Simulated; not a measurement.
Geometry relaxation, with input and output: Zr₂Se₄O (part 3 of 4)

The same run, continued: Zr₂Se₄O (slab, 14 atoms in the cell); DFT PBEsol, scalar-relativistic, plane waves, PAW, spin-polarised; cutoff 420 eV, 2×2×1 k-mesh, Fermi–Dirac smearing of 0.05 eV, collinear spins. The structure derives from an entry of the Crystallography Open Database. The input holds or restrains some coordinates. It belongs to a series of runs on one base structure; here: end point A relaxed.

Geometry of the input (Å; fractional positions):
```
7.5960  0.0000  0.0000
-3.7980  6.5783  0.0000
0.0000  0.0000  15.6440
Zr 0.0000  0.0000  0.0639
Se 0.1667  0.3333  0.1629
Se 0.3333  0.1667  0.3608
Zr -0.0000  0.5000  0.0639
Se 0.1667  0.8333  0.1629
Se 0.3333  0.6667  0.3608
Zr 0.5000  0.0000  0.0639
Se 0.6667  0.3333  0.1629
Se 0.8333  0.1667  0.3608
Zr 0.5000  0.5000  0.0639
Se 0.6667  0.8333  0.1629
Se 0.8333  0.6667  0.3608
O  0.6075  0.4317  0.4158
O  0.7766  0.4227  0.4189
```

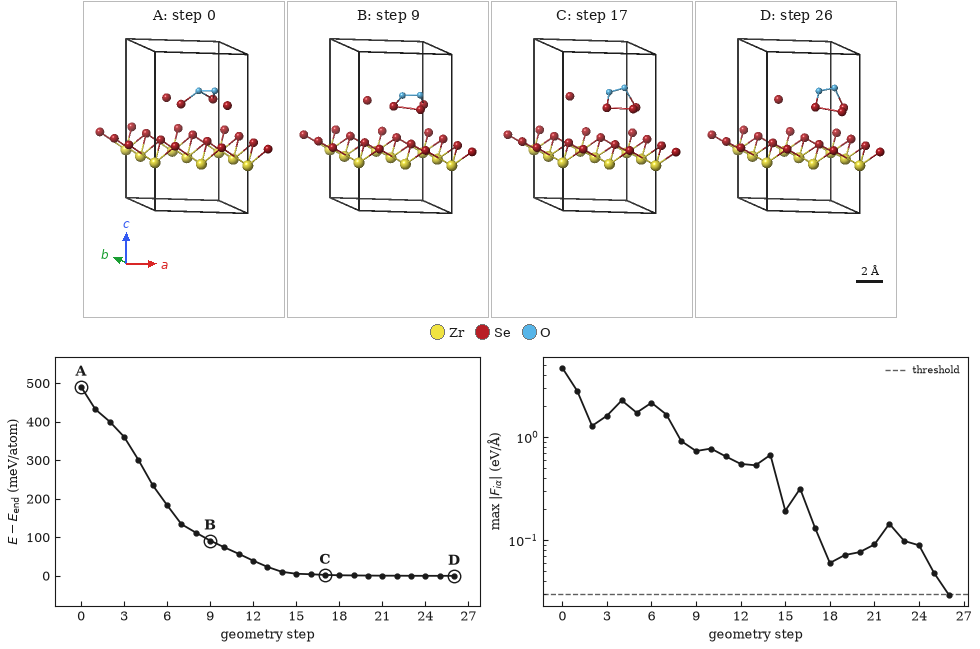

Fig. 1: Frames of the restrained relaxation (ball-and-stick view of the cell of the calculation, with the vacuum cut short, with bonded neighbours outside it, seen slightly off an axis) above the curves, on which the letters mark them (the first geometry is step 0 here and step 1 in the log).

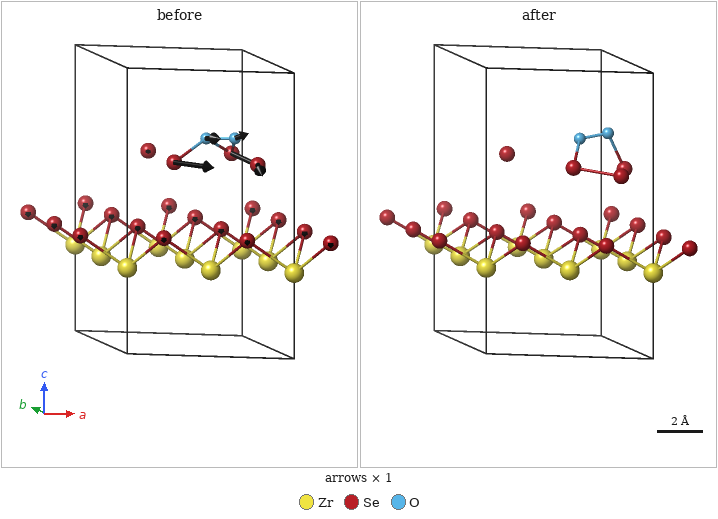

Fig. 2: Before (left) and after (right) the restrained relaxation, at one scale (ball-and-stick view of the cell of the calculation, with the vacuum cut short, with bonded neighbours outside it, seen slightly off an axis). The black arrows give the displacements, at true length. After 26 geometry steps the energy has fallen by 491 meV per atom. Largest force component left free by the constraints: 4.7 eV/Å at the start, 0.03 eV/Å at the end. The atom that moves furthest is Se3 (2.09 Å). By element the largest moves are Se 2.09 Å, O 0.97 Å. Zr stays in place. The cell stays as it was. Among the contacts that change: Se3–Se9 3.798 → 2.224 Å, Se6–Se12 3.798 → 2.248 Å, Se3–Se6 3.798 → 2.573 Å, Se12–O13 1.951 → 2.725 Å. New near contacts form: Se3–Se6 (3.80 → 2.57 Å), Se3–Se9 (3.80 → 2.22 Å), Se6–Se12 (3.80 → 2.25 Å). Near contacts open: Se12–O13 (1.95 → 2.73 Å). Among the angles that change: Se12–O14–O13 71.7° → 109.7°, Zr4–Se8–Zr7 90.1° → 96.4°, Se2–Zr10–Se8 90.1° → 96.2°. (Atoms are counted from 1 in the order of the input.)

```
No search for a lower state was made along the close's negative reading: the deck asks for none (scf.lower_state_search: off) (following: asked_to_warn; scf.lower_state_search in the input reference).
[...]
Magnetization: -0.0005 μB (93.9997 up, 94.0003 down)
Absolute magnetization: 0.0054 μB (∫|ρ↑−ρ↓|, with the PAW one-centre terms)
Spin contamination: 0.0000 ħ² per cell (⟨S²⟩ above its minimum at these occupations)
Per-site moments (μB) at R_I (Å): [(-8.955648095747245e-7, 1.0503739927697755), (1.8707330814607349e-6, 1.0503739927697755), (4.2677360060694616e-5, 0.8842004517069648), (-0.00044603020838220346, 1.052351807731528), (2.0202731369016006e-5, 1.0542609371805802), (6.3405340213273166e-6, 0.9274365394848233), (-0.0002023178907968014, 1.0491910509291942), (6.534093287114752e-6, 1.0491910509291942), (2.731206342680748e-5, 0.9175327394806326), (0.0004863102235311118, 1.0518014353193101), (-1.0534932780246994e-5, 1.0530711526813388), (-4.575309741562613e-6, 0.8131666274756859), (1.5855947164040606e-5, 0.549486513079475), (-5.317126244147645e-6, 0.549486513079475)]
Free energy (F): -61024.579269 eV
Harris-Foulkes:  -61024.579269 eV  (|F-HF|=4.07e-10)
Internal energy: -61024.486564 eV  (E = F + TS)
E sigma→0 (E₀):  -61024.532917 eV
Entropy (-TS):   -0.092705 eV (-6.622 meV/atom)
Fermi energy:    1.227985 eV
--- Per-component energies (eV) ---
  E_band       = -5175.637785
  E_kinetic    = 2611.938218
  E_local      = -79499.411500  (includes V_loc(G=0)·N_el)
  E_nonlocal   = -4310.021362
  E_hartree    = 38197.454765
  E_xc         = -1600.701782
  E_vxc        = -1714.766533  (∫ρ·V_xc dr)
  E_paw        = -26848.774918  (= ΣΔE_a)
  E_vpaw       = 1341.714460  (= ΣTr[D̂ρ^β])
  E_aug_tail   = -0.000152  (compensation charges beyond the density's cutoff)
  E_ewald      = 10416.229104
  E_core_change = 8.801061  (= ΣΔE_core)
  E_smearing   = -0.092705  (= −TS)
  E_closure    = 0.000000  (closes the sum)
  Σ components = -61024.579269   (vs F -61024.579269, Δ=0.00e0)
--- Forces (eV/Å), atoms counted from 1 ---
  atom   1  Zr    -0.02167576    -0.04918747    -0.09256502
  atom   2  Se     0.00135726    -0.00304506    -0.00070696
  atom   3  Se    -0.00005803     0.00418457     0.00146723
  atom   4  Zr    -0.00030746     0.05353132     0.08727135
  atom   5  Se     0.00020247     0.00030576     0.00213719
  atom   6  Se     0.01011416     0.00658449    -0.00140149
  atom   7  Zr     0.03784480    -0.09854345    -0.08553947
  atom   8  Se    -0.00089518    -0.00095315    -0.00131657
  atom   9  Se     0.00116535     0.00149019    -0.00004691
  atom  10  Zr    -0.01932928     0.09864169     0.09302674
  atom  11  Se     0.00023177    -0.00257150    -0.00213506
  atom  12  Se    -0.00645650    -0.00239281    -0.00906280
  atom  13  O      0.02750078     0.01137647     0.00226090
  atom  14  O     -0.02969459    -0.01942161     0.00661530
  max |Σ_I F_I| component: 4.43e-6 eV/Å
--- Relaxed structure (27 steps of the walk, 27 accepted, 0 SCFs on fresh bases) ---
  F+E_penalty+E_count = -61024.57926943 eV   max|allowed force component| = 2.969e-2 eV/Å
  atoms:
    - { symbol: Zr, position: [0.0, 0.0, 0.0639223] }
    - { symbol: Se, position: [0.16654154308718774, 0.3328471762561652, 0.14701391739916284] }
    - { symbol: Se, position: [0.5420414464815664, 0.06327463342775957, 0.3546942067504107] }
    - { symbol: Zr, position: [0.0, 0.5, 0.0639223] }
    - { symbol: Se, position: [0.16688766343095462, 0.833911888651453, 0.14809763931143094] }
    - { symbol: Se, position: [0.3343702267249705, 0.6725170159667662, 0.35120169032976706] }
    - { symbol: Zr, position: [0.5, 0.0, 0.0639223] }
    - { symbol: Se, position: [0.6661388050819987, 0.3324997150026775, 0.1469009340393392] }
    - { symbol: Se, position: [0.822335838963177, 0.04414136100642839, 0.33617758768875927] }
    - { symbol: Zr, position: [0.5, 0.5, 0.0639223] }
    - { symbol: Se, position: [0.6672844143555284, 0.8346576428080588, 0.1479828131008388] }
    - { symbol: Se, position: [1.0066095152701016, 0.5724962837425637, 0.32478020747397346] }
    - { symbol: O, position: [0.6684906698087958, 0.34702889655874597, 0.4216335177486395] }
    - { symbol: O, position: [0.8690227407210878, 0.44838081722364914, 0.43345361195237503] }
```

**Trajectory as extended XYZ (Å, eV, eV/Å), 27 frames, from step=1 to step=27**
```
14
Lattice="7.5960 0.0000 0.0000 -3.7980 6.5783 0.0000 0.0000 0.0000 15.6440" Properties=species:S:1:pos:R:3:forces:R:3 step=1 energy=-61017.70676
Zr    0.0000    0.0000    1.0000    0.0063  -0.0091   1.4696
Se    0.0000    2.1928    2.5480   -0.0303   0.0965  -1.2014
Se    1.8990    1.0964    5.6440    0.2008  -0.0682  -0.0679
Zr   -1.8990    3.2892    1.0000   -0.0490   0.0101   1.3971
Se   -1.8990    5.4819    2.5480    0.2141  -0.0379  -1.1317
Se    0.0000    4.3856    5.6440   -0.1410  -0.0082  -0.3558
Zr    3.7980    0.0000    1.0000   -0.0058   0.0293   1.3847
Se    3.7980    2.1928    2.5480    0.0344  -0.0823  -1.2084
Se    5.6970    1.0964    5.6440   -0.0762  -0.2878  -0.2205
Zr    1.8990    3.2892    1.0000    0.0384  -0.0085   1.4207
Se    1.8990    5.4819    2.5480   -0.2004   0.0070  -1.1373
Se    3.7980    4.3856    5.6440    0.3229   1.2555  -0.4675
O     2.9748    2.8398    6.5040   -4.7085  -0.7701  -0.1280
O     4.2935    2.7804    6.5540    4.3943  -0.1262   0.2465
14
Lattice="7.5960 0.0000 0.0000 -3.7980 6.5783 0.0000 0.0000 0.0000 15.6440" Properties=species:S:1:pos:R:3:forces:R:3 step=2 energy=-61018.52711
Zr    0.0000    0.0000    1.0000    0.0075  -0.0765   0.5967
Se   -0.0051    2.2101    2.3584    0.0272  -0.0767  -0.1148
Se    1.9299    1.0664    5.6010    0.4625   0.0682   0.0479
Zr   -1.8990    3.2892    1.0000   -0.0583   0.0399   0.1824
Se   -1.8640    5.4751    2.3685   -0.1424   0.0075  -0.0642
Se   -0.0222    4.3683    5.5269   -0.1451   0.0751  -0.2232
Zr    3.7980    0.0000    1.0000   -0.0045   0.0199   0.0303
Se    3.8035    2.1796    2.3535   -0.0250   0.0671   0.0033
Se    5.6716    1.0539    5.5913   -0.2552  -0.1677  -0.0966
Zr    1.8990    3.2892    1.0000    0.0483   0.0280   0.2784
Se    1.8646    5.4816    2.3694    0.1546  -0.0148  -0.0907
Se    3.7976    4.4426    5.6336    0.3238   0.7611  -0.2634
O     2.9563    2.8317    6.4401   -2.8172  -0.7560  -0.1886
O     4.3300    2.8204    6.5221    2.4237   0.0248  -0.0976
14
Lattice="7.5960 0.0000 0.0000 -3.7980 6.5783 0.0000 0.0000 0.0000 15.6440" Properties=species:S:1:pos:R:3:forces:R:3 step=3 energy=-61018.97292
Zr    0.0000    0.0000    1.0000    0.0038  -0.0998   0.2548
Se   -0.0028    2.2005    2.3211    0.0077   0.0260   0.1511
Se    2.0947    1.0236    5.5149    0.9637   0.1418   0.1108
Zr   -1.8990    3.2892    1.0000   -0.1070   0.0174  -0.0147
Se   -1.8798    5.4773    2.3381    0.0007  -0.0100   0.1365
Se   -0.0684    4.3404    5.4131   -0.1949   0.3353  -0.1965
Zr    3.7980    0.0000    1.0000   -0.0095   0.0382  -0.1023
Se    3.8012    2.1854    2.3368    0.0012   0.0044   0.1203
Se    5.5283    0.9749    5.4858   -0.7333  -0.1528  -0.0239
Zr    1.8990    3.2892    1.0000    0.0902   0.0082   0.0411
Se    1.8801    5.4813    2.3373    0.0240   0.0099   0.1230
Se    3.8022    4.5336    5.5495    0.4169   0.2870  -0.2091
O     2.9397    2.8451    6.2970   -1.2885  -0.8145  -0.1332
O     4.3748    2.8813    6.3738    0.8250   0.2088  -0.2579
14
Lattice="7.5960 0.0000 0.0000 -3.7980 6.5783 0.0000 0.0000 0.0000 15.6440" Properties=species:S:1:pos:R:3:forces:R:3 step=4 energy=-61019.52501
Zr    0.0000    0.0000    1.0000    0.0013  -0.1018   0.1239
Se   -0.0008    2.1929    2.3130   -0.0117   0.1164   0.1771
Se    2.2832    0.9868    5.4827    1.6147  -0.0464   0.1275
Zr   -1.8990    3.2892    1.0000   -0.1417   0.0015   0.0061
Se   -1.8938    5.4795    2.3336    0.1474  -0.0458   0.1211
Se   -0.1112    4.3648    5.3466   -0.2691   0.7877  -0.1797
Zr    3.7980    0.0000    1.0000   -0.0164   0.0471  -0.0221
Se    3.7992    2.1906    2.3429    0.0210  -0.0362   0.0235
Se    5.3517    0.9171    5.4445   -1.3710  -0.3368  -0.0031
Zr    1.8990    3.2892    1.0000    0.1186  -0.0088   0.0227
Se    1.8940    5.4814    2.3314   -0.1099   0.0088   0.1102
Se    3.8170    4.5773    5.5021    0.5832  -0.1385  -0.1479
O     2.9279    2.8353    6.2199   -0.5169  -0.6970  -0.0396
O     4.4048    2.9143    6.3009   -0.0495   0.4497  -0.3196
14
Lattice="7.5960 0.0000 0.0000 -3.7980 6.5783 0.0000 0.0000 0.0000 15.6440" Properties=species:S:1:pos:R:3:forces:R:3 step=5 energy=-61020.36390
Zr    0.0000    0.0000    1.0000    0.0019  -0.1052   0.0332
Se    0.0009    2.1867    2.3073   -0.0256   0.1902   0.1732
Se    2.4743    0.9420    5.4615    2.2774  -0.4998   0.0968
Zr   -1.8990    3.2892    1.0000   -0.1766   0.0015   0.0422
Se   -1.9054    5.4815    2.3307    0.2634  -0.0805   0.0640
Se   -0.1506    4.4078    5.2953   -0.3418   1.3074  -0.1449
Zr    3.7980    0.0000    1.0000   -0.0236   0.0571   0.0712
Se    3.7974    2.1950    2.3486    0.0242  -0.0515  -0.1189
Se    5.1642    0.8569    5.4154   -1.9991  -0.7140  -0.0112
Zr    1.8990    3.2892    1.0000    0.1505  -0.0169   0.0288
Se    1.9057    5.4816    2.3273   -0.2140  -0.0176   0.0576
Se    3.8359    4.6082    5.4632    0.7517  -0.4837  -0.0874
O     2.9211    2.8254    6.1593    0.1981  -0.3444   0.1499
O     4.4318    2.9467    6.2500   -0.8865   0.7572  -0.3545
14
Lattice="7.5960 0.0000 0.0000 -3.7980 6.5783 0.0000 0.0000 0.0000 15.6440" Properties=species:S:1:pos:R:3:forces:R:3 step=6 energy=-61021.28743
Zr    0.0000    0.0000    1.0000    0.0071  -0.1059  -0.0252
Se    0.0015    2.1856    2.3032   -0.0178   0.1878   0.1742
Se    2.6608    0.8890    5.4568    0.7721  -0.8015   0.0667
Zr   -1.8990    3.2892    1.0000   -0.1822   0.0168   0.0509
Se   -1.9090    5.4821    2.3267    0.2827  -0.0706   0.0411
Se   -0.1869    4.4975    5.2629   -0.3467   1.7306  -0.0891
Zr    3.7980    0.0000    1.0000   -0.0293   0.0500   0.0801
Se    3.7968    2.1969    2.3468    0.0031  -0.0386  -0.1890
Se    4.9826    0.7880    5.4013   -0.5651  -1.0509  -0.0488
Zr    1.8990    3.2892    1.0000    0.1573  -0.0123   0.0212
Se    1.9099    5.4820    2.3226   -0.2321  -0.0301   0.0555
Se    3.8618    4.6199    5.4366    0.8146  -0.4969  -0.0952
O     2.9156    2.8108    6.1276    0.8615  -0.1776   0.2953
O     4.4450    2.9754    6.2214   -1.5252   0.7991  -0.3377
14
Lattice="7.5960 0.0000 0.0000 -3.7980 6.5783 0.0000 0.0000 0.0000 15.6440" Properties=species:S:1:pos:R:3:forces:R:3 step=7 energy=-61022.00954
Zr    0.0000    0.0000    1.0000    0.0139  -0.0871   0.0752
Se    0.0010    2.1940    2.3116   -0.0078   0.0536   0.0827
Se    2.7294    0.8047    5.4652   -1.0794  -0.6489   0.1634
Zr   -1.8990    3.2892    1.0000   -0.1290   0.0374   0.0546
Se   -1.8973    5.4803    2.3268    0.1245  -0.0349  -0.0112
Se   -0.2267    4.6883    5.2496   -0.2436   2.1605   0.0532
Zr    3.7980    0.0000    1.0000   -0.0205   0.0304  -0.0056
Se    3.7962    2.1960    2.3347   -0.0123  -0.0153  -0.1241
Se    4.9360    0.6706    5.3947    1.1047  -1.2230  -0.0842
Zr    1.8990    3.2892    1.0000    0.1041   0.0111   0.0480
Se    1.9003    5.4809    2.3239   -0.1039   0.0097   0.0189
Se    3.9165    4.6034    5.4090    0.6499   0.1129  -0.3953
O     2.9190    2.7924    6.1353    0.7254  -0.4133   0.2053
O     4.4082    3.0151    6.2070   -1.1258   0.0070  -0.0809
14
Lattice="7.5960 0.0000 0.0000 -3.7980 6.5783 0.0000 0.0000 0.0000 15.6440" Properties=species:S:1:pos:R:3:forces:R:3 step=8 energy=-61022.70244
Zr    0.0000    0.0000    1.0000    0.0156  -0.0731   0.1378
Se    0.0004    2.1985    2.3186   -0.0065  -0.0242   0.0312
Se    2.6934    0.7451    5.4788    0.0050  -0.2508   0.1099
Zr   -1.8990    3.2892    1.0000   -0.0891   0.0412   0.0261
Se   -1.8889    5.4787    2.3270    0.0095  -0.0376  -0.0130
Se   -0.2521    4.8853    5.2527   -0.0267   1.6607   0.1467
Zr    3.7980    0.0000    1.0000   -0.0216   0.0366  -0.0857
Se    3.7957    2.1949    2.3269   -0.0061  -0.0089  -0.0374
Se    4.9794    0.5661    5.3900   -0.1512  -1.0426  -0.0466
Zr    1.8990    3.2892    1.0000    0.0610   0.0301   0.0664
Se    1.8932    5.4814    2.3260   -0.0032   0.0125  -0.0116
Se    3.9666    4.5977    5.3760    0.5476   0.3480  -0.5250
O     2.9280    2.7611    6.1424    0.3432  -0.4348   0.1787
O     4.3710    3.0167    6.1988   -0.6775  -0.2569   0.0226
14
Lattice="7.5960 0.0000 0.0000 -3.7980 6.5783 0.0000 0.0000 0.0000 15.6440" Properties=species:S:1:pos:R:3:forces:R:3 step=9 energy=-61023.00681
Zr    0.0000    0.0000    1.0000    0.0174  -0.0664   0.1302
Se    0.0001    2.1988    2.3200    0.0004  -0.0327   0.0268
Se    2.6633    0.7592    5.5011    0.0155   0.0751   0.1286
Zr   -1.8990    3.2892    1.0000   -0.0723   0.0290  -0.0237
Se   -1.8889    5.4779    2.3259    0.0015  -0.0380   0.0063
Se   -0.3032    4.9653    5.2996   -0.1939   0.9182   0.0763
Zr    3.7980    0.0000    1.0000   -0.0311   0.0286  -0.0989
Se    3.7954    2.1950    2.3238    0.0083  -0.0050   0.0032
Se    4.9481    0.4992    5.4049    0.0010  -0.7311  -0.0726
Zr    1.8990    3.2892    1.0000    0.0410   0.0230   0.0703
Se    1.8923    5.4817    2.3251    0.0124   0.0244   0.0105
Se    4.1404    4.5569    5.2858    0.6376   0.1711  -0.3758
O     2.9713    2.7649    6.1324    0.2587  -0.3678   0.1675
O     4.4096    2.9755    6.1815   -0.6964  -0.0284  -0.0489
14
Lattice="7.5960 0.0000 0.0000 -3.7980 6.5783 0.0000 0.0000 0.0000 15.6440" Properties=species:S:1:pos:R:3:forces:R:3 step=10 energy=-61023.29733
Zr    0.0000    0.0000    1.0000    0.0337  -0.0705   0.0889
Se    0.0003    2.1955    2.3224   -0.0018  -0.0019   0.0281
Se    2.6637    0.8145    5.5287    0.0476   0.2488   0.0442
Zr   -1.8990    3.2892    1.0000   -0.0471  -0.0034  -0.0763
Se   -1.8899    5.4743    2.3267    0.0195  -0.0032  -0.0120
Se   -0.4088    5.0592    5.3183   -0.5589  -0.3131  -0.0172
Zr    3.7980    0.0000    1.0000   -0.0351   0.0094  -0.0978
Se    3.7967    2.1951    2.3250   -0.0170  -0.0059   0.0280
Se    4.9506    0.3765    5.3853    0.1503   0.0944  -0.0233
Zr    1.8990    3.2892    1.0000    0.0407   0.0170   0.0899
Se    1.8941    5.4847    2.3264   -0.0129   0.0345   0.0362
Se    4.3171    4.5457    5.1944    0.7347  -0.2254  -0.0337
O     2.9608    2.7671    6.1374    0.2310  -0.4259   0.2064
O     4.3720    2.9672    6.1848   -0.5847   0.6452  -0.2614
14
Lattice="7.5960 0.0000 0.0000 -3.7980 6.5783 0.0000 0.0000 0.0000 15.6440" Properties=species:S:1:pos:R:3:forces:R:3 step=11 energy=-61023.54515
Zr    0.0000    0.0000    1.0000    0.0270  -0.0807   0.0647
Se    0.0001    2.1953    2.3264   -0.0290   0.0253   0.0178
Se    2.6601    0.8530    5.5406    0.3590   0.0493   0.0110
Zr   -1.8990    3.2892    1.0000   -0.0381  -0.0509  -0.0755
Se   -1.8878    5.4737    2.3246    0.0000   0.0850  -0.0994
Se   -0.5238    5.0599    5.3248   -0.7764  -0.5423  -0.0470
Zr    3.7980    0.0000    1.0000    0.0049  -0.0115  -0.1102
Se    3.7950    2.1945    2.3283   -0.0275   0.0112   0.0100
Se    4.9455    0.3310    5.3787    0.2097   0.3767  -0.0226
Zr    1.8990    3.2892    1.0000    0.0474   0.0212   0.1080
Se    1.8925    5.4892    2.3313   -0.0228   0.0711   0.0666
Se    4.4955    4.5165    5.1207    0.5774  -0.2084  -0.0424
O     2.9685    2.7525    6.1519    0.1106  -0.0646   0.2172
O     4.3513    3.0115    6.1924   -0.4423   0.3186  -0.0984
```

Timing: the PBEsol relaxation behind this (14 atoms in its input) took 14 min of wall time on 4 threads of Intel Xeon Platinum 8375C (Ice Lake), with a peak memory of 2.5 GiB. Launch command: `dft run input.yaml --threads 4 --pin off --max-ram 10240MiB --backend cpu --events-out ev --progress --plain --runs-dir out`. The host was shared, so the time is rough. The program was a development build.
